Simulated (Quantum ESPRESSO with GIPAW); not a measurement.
# Reading a static ¹⁹F powder pattern: NaHF₂

NaHF₂, monoclinic, space group C2 (No. 5). The magnetic shielding tensors come from a GIPAW calculation (PBEsol, Quantum ESPRESSO), after the atoms had been relaxed in the given cell. The plot shows what the F site would give in a powder that doesn't spin, from the shielding tensor alone; couplings to other nuclei are left out, and 2.2 ppm of broadening is added. No reference line is used, so all values count from the isotropic shift.

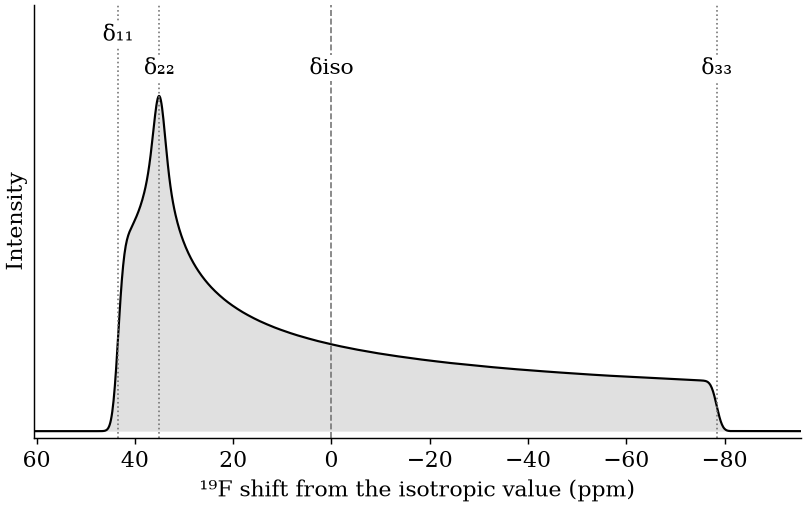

Each F atom has one H and three Na at 1.14 to 2.52 Å. The pattern's two ends give δ₁₁ = 43.4 ppm and δ₃₃ = −78.4 ppm, its peak δ₂₂ = 35.0 ppm. The span is 121.8 ppm and the skew 0.86. Fast spinning at the magic angle would gather all this into one line at zero, the mean of the three. The run says nothing on whether this crystal structure is the stable one.

Measured cost of this study's runs, whether or not they are used above (PBEsol, NaHF2, 4 atoms, k-mesh 5×5×6, cutoff 75 Ry), all on 4 MPI ranks of Intel Xeon Platinum 8559C (Emerald Rapids), shared host:

| program | run | wall time |
| --- | --- | --- |
| Quantum ESPRESSO's pw.x | SCF | 9.3 s |
| Quantum ESPRESSO's gipaw.x | NMR shieldings | 2.5 min |

Each time is that of one step. Some steps read the files of earlier runs, which need not all be listed here.

[This study's Quantum ESPRESSO runs used a patched development version (8.0dev).]
